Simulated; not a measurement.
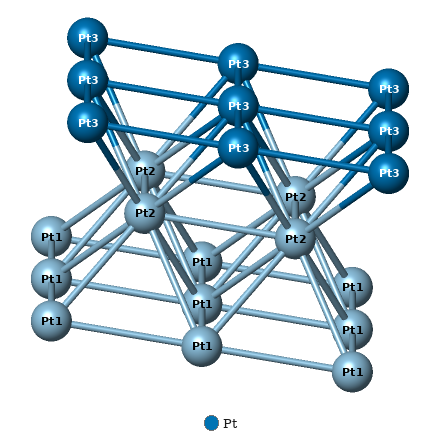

The system is C on a Pt(100) slab cut from the Fm-3m phase, its upper half relaxed before the scan (3 atoms of substrate and one adsorbate in a 1 × 1 cell); the picture shows it without the atoms that are moved over the map. C is moved over the surface cell; relaxed at each place: the height of the adsorbate's atoms; substrate rigid; the origin of the map has the adsorbate above Pt3. Places are given modulo a cell vector. The map is drawn in real space over the plane of the surface. The scan uses a 6 × 6 grid; 10 points were computed and 26 follow by symmetry. Energies are in eV, from the lowest grid point. With one adsorbate in each 1 × 1 cell, its nearest image is 2.8 Å away, so neighbouring adsorbates interact. The calculation used DFT PBE, scalar-relativistic, plane waves, PAW. Settings: cutoff 420 eV, k-mesh 9×9×1, gaussian smearing 0.1 eV, no spin polarisation.

Range: position of C4 along the first surface vector from 0.000 to 0.833; position of C4 along the second surface vector from 0.000 to 0.833.

What will the energy surface look like?

Answer. The lowest grid point is at a bridge site between two Pt atoms, (0/6, 3/6) of the cell vectors. The same energy is found at a bridge site between two Pt atoms, (3/6, 0/6) of the cell vectors. The highest grid point, (1/6, 1/6) of the cell vectors [nearest 1 Pt at 1.78 Å], lies 0.70 eV above the lowest. At the lowest point the adsorbate has 2 Pt at 1.88 Å as nearest neighbours, at the highest 1 Pt at 1.78 Å. Its relaxed height above the top atom is 1.26 Å at the lowest and 1.65 Å at the highest point.

```csv
"second ↓, first →",0/6,1/6,2/6,3/6,4/6,5/6
5/6,0.60,0.70,0.67,0.19,0.67,0.70
4/6,0.57,0.67,0.69,0.40,0.69,0.67
3/6,0.00,0.19,0.40,0.09,0.40,0.19
2/6,0.57,0.67,0.69,0.40,0.69,0.67
1/6,0.60,0.70,0.67,0.19,0.67,0.70
0/6,0.51,0.60,0.57,0.00,0.57,0.60
```

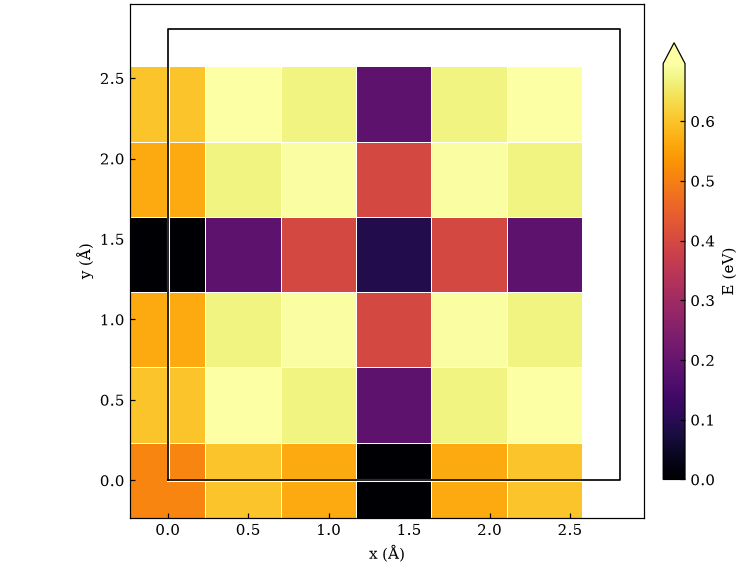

In the figure: one coloured cell a grid point, the outline of one cell of the plane, one colour for all values above the top of the scale.

The whole map (10 points run) took 3.4 min on 1 thread of Intel(R) Xeon(R) 6975P-C (Granite Rapids) (shared host).

PAW datasets: the set soft_1.
